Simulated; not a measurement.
Run report: PtS2, single-point calculation

The run: single-point calculation of PtS2 (P-3m1, 3 atoms in the cell). Method and program: DFT LDA, scalar-relativistic, plane waves, PAW, no spin polarisation.

The structure derives from an entry of the Crystallography Open Database. Figures and captions count atoms from 1; the log counts them from 0 in places.

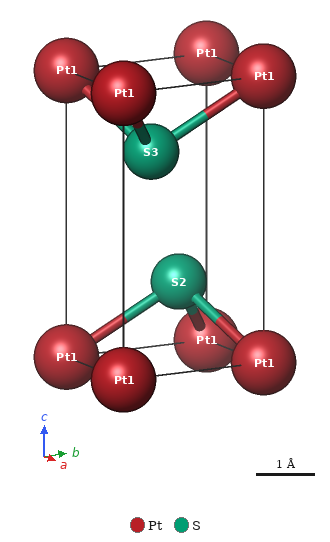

The structure as given in the input (ball-and-stick view of the cell of the calculation, seen slightly off an axis; atoms are numbered from 1 in the order of the input).

**Input file**
```yaml
crystal:
  lattice:
    - [3.5431994758, 0.0, 0.0]
    - [-1.7715997379, 3.0685007567, 0.0]
    - [0.0, 0.0, 5.0388]
  atoms:
    - { symbol: Pt, position: [0.0, 0.0, 0.0] }
    - { symbol: S, position: [0.3333333333, 0.6666666667, 0.25] }
    - { symbol: S, position: [0.6666666667, 0.3333333333, 0.75] }
basis:
  ecutwfc: 420
kpoints:
  mp_grid: { grid: [12, 12, 8] }
hamiltonian:
  xc: lda
scf:
  occupations: { method: gaussian, width: 0.05 }
output:
  forces: true
  stress: true
  eigenvalues: true
```

Machine: 1 thread of an Arm (aarch64) CPU, shared host.

**Output**
```
Engine: dft, aarch64-unknown-linux-gnu
Pseudopotentials: kind: paw
Pseudopotential: Pt, paw, valence charge 18, recommended cutoff 420 eV (normal), Pt.paw
Pseudopotential: S, paw, valence charge 6, recommended cutoff 420 eV (normal), S.paw
Functional definition: SPW92
  exchange = slater_x
  correlation = pw_c
Crystal: 3 atoms, lattice volume = 54.783 Å³
Basis set: ecut = 420 eV, 1043 PW (Γ)
Bands: 19, of which v1, the nominal top of the filled ones, is band 15 counted from 1 (14 counted from 0)
Symmetry: 12 space group operations
Space group: P-3m1 (ITA 164), of the structure as read, at distance tolerance 3.8e-5 Å
k-points: 131 of 1152
Non-local potential: Pt, projectors of the file, l = 0: 3, l = 1: 2, l = 2: 2, l = 3: 1
Non-local potential: S, projectors of the file, l = 0: 2, l = 1: 2, l = 2: 2
PAW form: soft (Blöchl's): semilocal exchange-correlation on the pseudo side does not see the compensation charge
PAW frozen core: Pt, regenerated for the run's functional, and the local potential with it (the file was generated under x = pbe(κ = 0.804, μ = 0.2195149727645171), c = pbe(β = 0.06672455060314922))
PAW frozen core: S, regenerated for the run's functional, and the local potential with it (the file was generated under x = pbe(κ = 0.804, μ = 0.2195149727645171), c = pbe(β = 0.06672455060314922))
PAW one-centre angular grid: Pt, 590 points (default); XC on 64 Gauss nodes
PAW one-centre angular grid: S, 110 points (default); XC on 64 Gauss nodes
Initial density: superposition of atomic densities (neutral atoms: chi_scale 0, normalization atom), corrected by the library's trained network
Initial wavefunctions: pseudopotential atomic-orbital guess
Functional: x = slater, c = lda
SCF iter   1: F=—  HF=-13985.312833 eV  |F-HF|=—  |Δ(HF+E_count)|=         —  Δρ=5.59e-3  dr2=1.49e-2  ethr=1.77e-3  ⟨swp⟩=5.1  Hψ=12173  notcnv=0
preconditioner: auto → Resta (q_TF=auto, 2.468 Å⁻¹)  ε∞=7.2  [insulator: Δε(μ)=0.420 eV  Ē_g=9.451 eV  σ=0.050 eV  W_gap=1.00  n_scr=20 (ndim 8)  ℏωp=23.5 eV  f_vac=0.011  D(μ)=0.00/eV (n_scr^D=0)  ε∞_Penn≈7.2]
SCF iter   2: F=—  HF=-13985.311009 eV  |F-HF|=—  |Δ(HF+E_count)|=   1.82e-3  Δρ=2.96e-3  dr2=2.29e-3  ethr=4.95e-5  ⟨swp⟩=1.3  Hψ=3609  notcnv=0
SCF iter   3: F=—  HF=-13985.310618 eV  |F-HF|=—  |Δ(HF+E_count)|=   3.91e-4  Δρ=1.13e-3  dr2=5.85e-4  ethr=7.65e-6  ⟨swp⟩=2.0  Hψ=3806  notcnv=0
SCF iter   4: F=—  HF=-13985.310541 eV  |F-HF|=—  |Δ(HF+E_count)|=   7.70e-5  Δρ=1.89e-4  dr2=2.17e-5  ethr=1.95e-6  ⟨swp⟩=2.2  Hψ=2937  notcnv=0
SCF iter   5: F=—  HF=-13985.310547 eV  |F-HF|=—  |Δ(HF+E_count)|=   5.61e-6  Δρ=4.53e-5  dr2=1.32e-6  ethr=7.23e-8  ⟨swp⟩=2.1  Hψ=3525  notcnv=0
SCF iter   6: F=—  HF=-13985.310547 eV  |F-HF|=—  |Δ(HF+E_count)|=   2.07e-8  Δρ=1.12e-5  dr2=1.08e-7  ethr=4.39e-9  ⟨swp⟩=2.4  Hψ=3604  notcnv=0
SCF iter   7: F=-13985.310547 eV  HF=-13985.310547 eV  |F-HF|=1.04e-10  |Δ(HF+E_count)|=   2.77e-8  Δρ=2.74e-6  dr2=7.04e-9  ethr=3.33e-10  ⟨swp⟩=4.1  Hψ=8394  notcnv=0
the search or the solves at the SCF's close seem to have found levels that the self-consistency loop had missed (the run counts 1). By its estimate they hold under 1e-12 electrons; where the run keeps them, the occupations were computed again with them
SCF 1 converged in 7 iterations: F = -13985.310547 eV  dr2 = 7.04e-9
  greatest PAW one-centre occupation: 1.000 electrons in one spin orbital (limit 2), on the Pt atom at site 0 (counted from 0), in its partial waves of l = 0
SCF converged after 7 iterations
Free energy (F): -13985.310547 eV
Harris-Foulkes:  -13985.310547 eV  (|F-HF|=1.04e-10)
Internal energy: -13985.310547 eV  (E = F + TS)
E sigma→0 (E₀):  -13985.310547 eV
Fermi energy:    11.087988 eV
--- Per-component energies (eV) ---
  E_band       = -322.028899
  E_kinetic    = 850.214171
  E_local      = -3012.558764  (includes V_loc(G=0)·N_el)
  E_nonlocal   = 264.602888
  E_hartree    = 1179.322797
  E_xc         = -452.464191
  E_vxc        = -477.673102  (∫ρ·V_xc dr)
  E_paw        = -10314.541906  (= ΣΔE_a)
  E_vpaw       = -305.262760  (= ΣTr[D̂ρ^β])
  E_aug_tail   = 0.000175  (compensation charges beyond the density's cutoff)
  E_ewald      = -2500.655980
  E_core_change = 0.770265  (= ΣΔE_core)
  E_smearing   = -0.000000  (= −TS)
  E_closure    = 0.000000  (closes the sum)
  Σ components = -13985.310547   (vs F -13985.310547, Δ=0.00e0)
--- Forces (eV/Å), atoms counted from 1 ---
  atom   1  Pt    -0.00000000     0.00000000     0.00000000
  atom   2  S     -0.00000000    -0.00000000    -0.69007048
  atom   3  S      0.00000000     0.00000000     0.69007048
  max |Σ_I F_I| component: 2.22e-16 eV/Å
--- Stress (GPa, compression-positive) ---
       -4.727357      -0.000000      -0.000000
       -0.000000      -4.727357      -0.000000
        0.000000      -0.000000      -7.054494
  P = ⅓ Tr σ = -5.5031 GPa (-55.031 kbar)
--- Band table (eV; the first three rows and the last of 131) ---
  k-point 0: bands = ["-88.7411", "-42.8526", "-42.8526", "-42.8023", "-4.4080", "-1.5292", "3.7384", "4.3575", "4.3575", "7.0166", "7.0166", "8.5994", "9.7346", "9.7346", "10.8714", "12.5951", "12.5951", "15.1556", "15.8349"]
  k-point 1: bands = ["-88.7411", "-42.8526", "-42.8526", "-42.8023", "-4.3547", "-1.6687", "3.9399", "4.3623", "4.3623", "7.0124", "7.0124", "8.5600", "9.6827", "9.6827", "10.6281", "12.6928", "12.6928", "15.2547", "16.1301"]
  k-point 2: bands = ["-88.7411", "-42.8526", "-42.8526", "-42.8023", "-4.2073", "-2.0054", "4.3738", "4.3738", "4.4500", "7.0027", "7.0027", "8.4095", "9.5655", "9.5655", "10.1153", "12.9294", "12.9294", "15.5596", "16.7741"]
  k-point 130: bands = ["-88.7406", "-42.8680", "-42.8680", "-42.7992", "-2.2288", "-2.2288", "4.4831", "4.4831", "4.7163", "6.4572", "6.4572", "6.8378", "7.4698", "8.7958", "8.7958", "12.8428", "12.8428", "17.5914", "18.3539"]
```

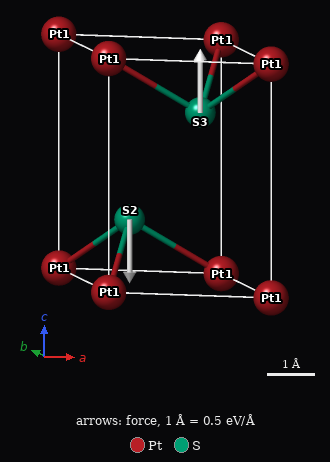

Forces on the atoms as white arrows (ball-and-stick view of the cell of the calculation, seen slightly off an axis; atoms are numbered from 1 in the order of the input). The largest act on S2, S3 (0.69 eV/Å). The geometry is not a stationary point of this energy.

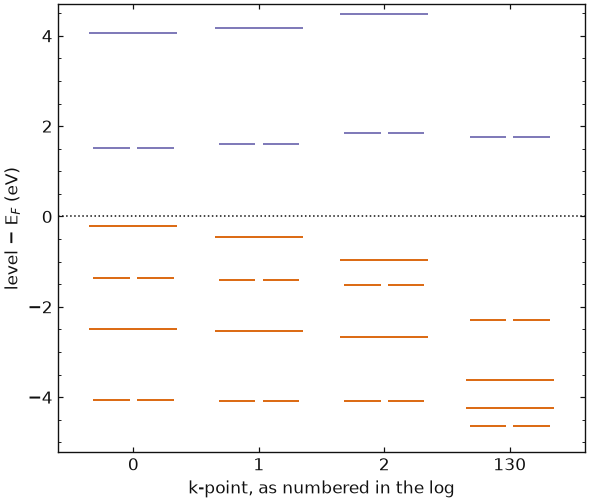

Kohn–Sham levels near the Fermi level (dotted) at the few k-points that the log prints; levels within 0.02 eV of each other stand side by side. Among these points the highest filled and lowest empty levels are 1.72 eV apart; the gap on the full mesh, 0.45 eV, has an edge at a point that isn't printed.

**Key numbers**

- outcome: converged
- space group (tolerance 0.01 Å): P-3m1 (164)
- electrons treated: 30
- free energy: −13985.3105 eV
- Fermi energy: 11.088 eV
- gap on the k-point mesh: 0.45 eV
- pressure: −5.50 GPa
- largest force (length of the vector): 0.690 eV/Å
- wall time: 8.4 s
- peak memory: 0.37 GiB

Spin–orbit coupling is left out, which matters for Pt. The cell is under a tension of 5.5 GPa at this level, so it is not at its equilibrium volume.
